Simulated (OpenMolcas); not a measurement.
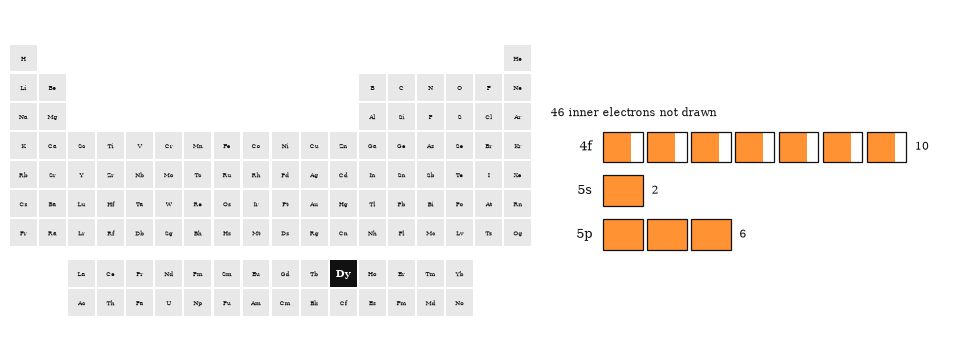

Left, the place of dysprosium in the periodic table; right, the outer shells of the leading configuration of the lowest level: a box for each of the 2l + 1 orbitals, shaded by the share of the shell that is filled, with the electron count at the right.

Dy²⁺: multiconfigurational calculation (part 1 of 2)

Dy²⁺, among 8 point charges of −1 e at 2.25 Å, cube (Oh), whose field is part of the energies. Computed at this level: state-averaged CASSCF, active space 10 electrons in the shell 4f, basis ANO-RCC-VDZP, DKH2 scalar Hamiltonian, spin-orbit coupling by RASSI with atomic mean-field integrals (OpenMolcas).

**Key numbers**

```
                                 quantity                                                                 value
                                  outcome                                                             converged
      energy of the lowest spin-free term                                                  −12149.53765 hartree
    energy of the lowest spin-orbit level                                                  −12149.56754 hartree
largest spread among components of a term                                                              0.0 cm⁻¹
                                 hardware  1 thread of Arm Neoverse V1, 24 GiB of memory available, shared host
                                wall time                                                                  75 s
```

**Notes**

Without dynamic correlation the splittings between terms come out too large, often by 20 to 50 %. To bear in mind: high states of lower spin left out of the spin-orbit mixing; point charges have no covalency; spin-free states above about 42,000 cm⁻¹ are left out of the spin-orbit step.

**Input file**
```
&GATEWAY
Coord
1

Dy 0.0 0.0 0.0
Basis=ANO-RCC-VDZP
Group=XYZ
NoMove
AngMom=0.0 0.0 0.0
AMFI
XField
4 Angstrom 0
1.299038 1.299038 1.299038 -1.000000
1.299038 1.299038 -1.299038 -1.000000
1.299038 -1.299038 1.299038 -1.000000
1.299038 -1.299038 -1.299038 -1.000000
&SEWARD
&RASSCF
FileOrb=start.orb
Symmetry=1
Spin=5
nActEl=10 0 0
Inactive=15 12
Ras2=0 7
CIRoot=35 35 1
SDav=35
CIMx=300
Iter=120 100
PrWF=0.3
OrbListing=Nothing
MaxOrb=0
>>> COPY $Project.JobIph JOB001
&RASSCF
FileOrb=start.orb
Symmetry=1
Spin=3
nActEl=10 0 0
Inactive=15 12
Ras2=0 7
CIRoot=162 162 1
SDav=210
CIMx=300
Iter=120 100
PrWF=0.3
OrbListing=Nothing
MaxOrb=0
CIOnly
>>> COPY $Project.JobIph JOB002
&RASSCF
FileOrb=start.orb
Symmetry=1
Spin=1
nActEl=10 0 0
Inactive=15 12
Ras2=0 7
CIRoot=162 162 1
SDav=196
CIMx=300
Iter=120 100
PrWF=0.3
OrbListing=Nothing
MaxOrb=0
CIOnly
>>> COPY $Project.JobIph JOB003
&RASSI
NrOfJobIphs=3 32 106 31
1 2 3 4 5 6 7 8 9 10 11 12 13 14 15 16 17 18 19 20 21 22 23 24 25 26 27
28 29 30 31 32
1 2 3 4 5 6 7 8 9 10 11 12 13 14 15 16 17 18 19 20 21 22 23 24 25 26 27
28 29 30 31 32 33 34 35 36 37 38 39 40 41 42 43 44 45 46 47 48 49 50 51
52 53 54 55 56 57 58 59 60 61 62 63 64 65 66 67 68 69 70 71 72 73 74 75
76 77 78 79 80 81 82 83 84 85 86 87 88 89 90 91 92 93 94 95 96 97 98 99
100 101 102 103 104 105 106
1 2 3 4 5 6 7 8 9 10 11 12 13 14 15 16 17 18 19 20 21 22 23 24 25 26 27
28 29 30 31
IphNames
JOB001
JOB002
JOB003
EJob
SpinOrbit
DIPRint=1.0
SOCoupling=1000.0
Subsets=2
Property=9
'ANGMOM' 1 'ANGMOM' 2 'ANGMOM' 3 'MLTPL  1' 1 'MLTPL  1' 2 'MLTPL  1' 3
'AMFI' 1 'AMFI' 2 'AMFI' 3
SOProperty=3
'ANGMOM' 1 'ANGMOM' 2 'ANGMOM' 3
```

The file start.orb holds starting orbitals from an earlier step. A driver script formed the levels outside the program, from RASSI's spin-orbit matrix and the active-space energies, averaged over the components of each term or state.

Launched with:
```bash
OMP_NUM_THREADS=1 MOLCAS_MEM=2252 MOLCAS_PROJECT=a pymolcas a.inp > a.log  # once for each step of the input, in one work folder
```

**Output (extracts)**
```
--- SEWARD ---
Basis set label: DY.ANO-RCC...7S6P4D2F1G.

      Electronic valence basis set:
      ------------------
      Associated Effective Charge  66.000000 au
      Associated Actual Charge     66.000000 au
      Nuclear Model: Point charge

      Shell  nPrim  nBasis  Cartesian Spherical Contaminant
         s      25       7        X
         p      22       6        X
         d      15       4                 X
         f      11       2                 X
         g       4       1                 X
                  Relativistic Douglas-Kroll-Hess integrals:
                    - DKH order of Hamiltonian: 2
                    - DKH order of Properties : 0
                  Atomic mean-field integrals
--- RASSCF ---
Wave function specifications:
      -----------------------------

      Number of closed shell electrons          54
      Number of electrons in active shells      10
      Max number of holes in RAS1 space          0
      Max nr of electrons in RAS3 space          0
      Number of inactive orbitals               27
      Number of active orbitals                  7
      Number of secondary orbitals              34
      Spin quantum number                      2.0
      State symmetry                             1
Orbital specifications:
      -----------------------

      Symmetry species                           1   2
                                                ag  au
      Frozen orbitals                            0   0
      Inactive orbitals                         15  12
      Active orbitals                            0   7
      RAS1 orbitals                              0   0
      RAS2 orbitals                              0   7
      RAS3 orbitals                              0   0
      Secondary orbitals                        21  13
      Deleted orbitals                           0   0
      Number of basis functions                 36  32
      Number of CSFs                            35
      Number of root(s) required                35
      Iter CI   SX   CI       RASSCF       Energy    max ROT     max BLB   max BLB  Level Ln srch  Step   QN
          iter iter root      energy       change     param      element    value   shift minimum  type update
 Nr of preliminary CI iterations:   1
      Total energies have been shifted. Add               -12000.00 au
        1   1   10    0  -149.44649668    0.00E+00  -3.02E-02   16  29 2 -1.12E-01*  0.07   0.00    SX    NO
        2   1    9    0  -149.44258618    3.91E-03* -3.50E-02   14  27 2  1.34E-01*  0.00   0.00    SX    NO
        3   1   10    0  -149.43151190    1.11E-02* -4.31E-02   16  29 2 -1.64E-01*  0.12   0.00    SX    NO
        4   1    9    0  -149.41783387    1.37E-02* -5.16E-02   18  31 2  2.01E-01*  0.00   0.00    SX    NO
        5   1   10    0  -149.39800122    1.98E-02* -3.37E-02   18  31 2 -2.35E-01*  0.19   0.45    SX   YES
        6   1    9    0  -149.45985159   -6.19E-02*  5.99E-03   14  27 2  4.59E-02*  0.00   0.84    QN   YES
        7   1    8    0  -149.46219563   -2.34E-03* -1.44E-03   18  31 2 -4.74E-03*  0.00   0.91    QN   YES
        8   1    7    0  -149.46222469   -2.91E-05* -4.21E-04   16  25 2  2.35E-04*  0.00   0.97    QN   YES
        9   1    7    0  -149.46222492   -2.32E-07*  9.22E-05   16  29 2  5.21E-05   0.00   0.81    QN   YES
       10   1    6    0  -149.46222494   -1.86E-08* -2.04E-06    8  24 2 -3.75E-06   0.00   1.01    QN   YES
       11   1    3    0  -149.46222494   -3.46E-11  -2.32E-07   16  25 2  5.18E-07   0.00   2.50    QN   YES
      Convergence after 11 iterations
       12   1    3    0  -149.46222494    0.00E+00  -2.32E-07    9  25 2  9.16E-08   0.00   2.50    QN   YES
      Natural orbitals and occupation numbers for root  1
      sym 2:   1.433907   1.198701   1.499860   1.499860   1.499860   1.433907   1.433907
      Natural orbitals and occupation numbers for root  2
      sym 2:   1.501644   1.251985   1.562883   1.409382   1.509400   1.267833   1.496873
      Natural orbitals and occupation numbers for root  3
      sym 2:   1.507810   1.252621   1.500832   1.561597   1.411803   1.497336   1.268000
::    RASSCF root number  1 Total energy: -12149.53765153
::    RASSCF root number  2 Total energy: -12149.53748068
::    RASSCF root number  3 Total energy: -12149.53748068
::    RASSCF root number  4 Total energy: -12149.53748068
::    RASSCF root number  5 Total energy: -12149.53740533
::    RASSCF root number  6 Total energy: -12149.53738782
::    RASSCF root number  7 Total energy: -12149.53738782
::    RASSCF root number  8 Total energy: -12149.53738782
::    RASSCF root number  9 Total energy: -12149.53624465
::    RASSCF root number 10 Total energy: -12149.53624465
::    RASSCF root number 11 Total energy: -12149.53622704
::    RASSCF root number 12 Total energy: -12149.53622704
::    RASSCF root number 13 Total energy: -12149.53622704
::    RASSCF root number 14 Total energy: -12149.46329256
::    RASSCF root number 15 Total energy: -12149.46225946
::    RASSCF root number 16 Total energy: -12149.46222334
::    RASSCF root number 17 Total energy: -12149.46222334
::    RASSCF root number 18 Total energy: -12149.46222334
::    RASSCF root number 19 Total energy: -12149.46190482
::    RASSCF root number 20 Total energy: -12149.46190482
::    RASSCF root number 21 Total energy: -12149.46190482
::    RASSCF root number 22 Total energy: -12149.42043434
::    RASSCF root number 23 Total energy: -12149.42021218
::    RASSCF root number 24 Total energy: -12149.42021218
::    RASSCF root number 25 Total energy: -12149.42021218
::    RASSCF root number 26 Total energy: -12149.42007631
::    RASSCF root number 27 Total energy: -12149.42007631
::    RASSCF root number 28 Total energy: -12149.41804986
::    RASSCF root number 29 Total energy: -12149.41804986
::    RASSCF root number 30 Total energy: -12149.41804986
--- RASSCF ---
Wave function specifications:
      -----------------------------

      Number of closed shell electrons          54
      Number of electrons in active shells      10
      Max number of holes in RAS1 space          0
      Max nr of electrons in RAS3 space          0
      Number of inactive orbitals               27
      Number of active orbitals                  7
      Number of secondary orbitals              34
      Spin quantum number                      1.0
      State symmetry                             1
Orbital specifications:
      -----------------------

      Symmetry species                           1   2
                                                ag  au
      Frozen orbitals                            0   0
      Inactive orbitals                         15  12
      Active orbitals                            0   7
      RAS1 orbitals                              0   0
      RAS2 orbitals                              0   7
      RAS3 orbitals                              0   0
      Secondary orbitals                        21  13
      Deleted orbitals                           0   0
      Number of basis functions                 36  32
      Number of CSFs                           210
      Number of root(s) required               162
      Iter CI   SX   CI       RASSCF       Energy    max ROT     max BLB   max BLB  Level Ln srch  Step   QN
          iter iter root      energy       change     param      element    value   shift minimum  type update
 Nr of preliminary CI iterations:   1
        1   1    0    0-12149.36105067    0.00E+00   0.00E+00   16  29 2 -9.76E-03*  0.00   0.00    SX    NO
      Natural orbitals and occupation numbers for root  1
      sym 2:   1.442216   1.410145   1.433767   1.434002   1.408518   1.442245   1.429108
      Natural orbitals and occupation numbers for root  2
      sym 2:   1.442216   1.410145   1.433768   1.408518   1.442245   1.429105   1.434003
      Natural orbitals and occupation numbers for root  3
      sym 2:   1.429354   1.410156   1.408540   1.433759   1.433752   1.442220   1.442220
::    RASSCF root number  1 Total energy: -12149.44846478
::    RASSCF root number  2 Total energy: -12149.44846478
::    RASSCF root number  3 Total energy: -12149.44846478
::    RASSCF root number  4 Total energy: -12149.44843838
::    RASSCF root number  5 Total energy: -12149.44843838
::    RASSCF root number  6 Total energy: -12149.44841198
::    RASSCF root number  7 Total energy: -12149.44841198
::    RASSCF root number  8 Total energy: -12149.44841198
::    RASSCF root number  9 Total energy: -12149.44827770
::    RASSCF root number 10 Total energy: -12149.44822988
::    RASSCF root number 11 Total energy: -12149.44822988
::    RASSCF root number 12 Total energy: -12149.44822988
::    RASSCF root number 13 Total energy: -12149.44821115
::    RASSCF root number 14 Total energy: -12149.44821115
::    RASSCF root number 15 Total energy: -12149.44821115
::    RASSCF root number 16 Total energy: -12149.42409046
::    RASSCF root number 17 Total energy: -12149.42409046
::    RASSCF root number 18 Total energy: -12149.42409046
::    RASSCF root number 19 Total energy: -12149.42403086
::    RASSCF root number 20 Total energy: -12149.42403086
::    RASSCF root number 21 Total energy: -12149.42350798
::    RASSCF root number 22 Total energy: -12149.42350798
::    RASSCF root number 23 Total energy: -12149.42350798
::    RASSCF root number 24 Total energy: -12149.42303237
::    RASSCF root number 25 Total energy: -12149.42303237
::    RASSCF root number 26 Total energy: -12149.42303237
::    RASSCF root number 27 Total energy: -12149.41443385
::    RASSCF root number 28 Total energy: -12149.41443385
::    RASSCF root number 29 Total energy: -12149.41434916
::    RASSCF root number 30 Total energy: -12149.41434916
--- RASSCF ---
Wave function specifications:
      -----------------------------

      Number of closed shell electrons          54
      Number of electrons in active shells      10
      Max number of holes in RAS1 space          0
      Max nr of electrons in RAS3 space          0
      Number of inactive orbitals               27
      Number of active orbitals                  7
      Number of secondary orbitals              34
      Spin quantum number                      0.0
      State symmetry                             1
Orbital specifications:
      -----------------------

      Symmetry species                           1   2
                                                ag  au
      Frozen orbitals                            0   0
      Inactive orbitals                         15  12
      Active orbitals                            0   7
      RAS1 orbitals                              0   0
      RAS2 orbitals                              0   7
      RAS3 orbitals                              0   0
      Secondary orbitals                        21  13
      Deleted orbitals                           0   0
      Number of basis functions                 36  32
      Number of CSFs                           196
      Number of root(s) required               162
      Iter CI   SX   CI       RASSCF       Energy    max ROT     max BLB   max BLB  Level Ln srch  Step   QN
          iter iter root      energy       change     param      element    value   shift minimum  type update
 Nr of preliminary CI iterations:   1
        1   1    0    0-12149.28590659    0.00E+00   0.00E+00   16  29 2 -1.69E-02*  0.00   0.00    SX    NO
      Natural orbitals and occupation numbers for root  1
      sym 2:   1.658161   1.068737   1.260754   1.351650   1.259735   1.734255   1.666708
      Natural orbitals and occupation numbers for root  2
      sym 2:   1.771807   1.068737   1.274040   1.266795   1.341327   1.660160   1.617133
      Natural orbitals and occupation numbers for root  3
      sym 2:   1.775066   1.068737   1.340286   1.266783   1.276104   1.656814   1.616210
::    RASSCF root number  1 Total energy: -12149.39451505
::    RASSCF root number  2 Total energy: -12149.39451505
::    RASSCF root number  3 Total energy: -12149.39451505
::    RASSCF root number  4 Total energy: -12149.39437525
::    RASSCF root number  5 Total energy: -12149.39435479
::    RASSCF root number  6 Total energy: -12149.39435479
::    RASSCF root number  7 Total energy: -12149.39435479
::    RASSCF root number  8 Total energy: -12149.39434143
::    RASSCF root number  9 Total energy: -12149.39434143
::    RASSCF root number 10 Total energy: -12149.39384981
::    RASSCF root number 11 Total energy: -12149.39384981
::    RASSCF root number 12 Total energy: -12149.39384981
::    RASSCF root number 13 Total energy: -12149.39371323
::    RASSCF root number 14 Total energy: -12149.39371323
::    RASSCF root number 15 Total energy: -12149.39370591
::    RASSCF root number 16 Total energy: -12149.39370591
::    RASSCF root number 17 Total energy: -12149.39370591
::    RASSCF root number 18 Total energy: -12149.37865660
::    RASSCF root number 19 Total energy: -12149.37865660
::    RASSCF root number 20 Total energy: -12149.37743347
::    RASSCF root number 21 Total energy: -12149.37743347
::    RASSCF root number 22 Total energy: -12149.37743347
::    RASSCF root number 23 Total energy: -12149.36653888
::    RASSCF root number 24 Total energy: -12149.36653888
::    RASSCF root number 25 Total energy: -12149.36653888
::    RASSCF root number 26 Total energy: -12149.36504977
::    RASSCF root number 27 Total energy: -12149.36504977
::    RASSCF root number 28 Total energy: -12149.36480681
::    RASSCF root number 29 Total energy: -12149.36480681
::    RASSCF root number 30 Total energy: -12149.36480681
```

(Continued in part 2.)
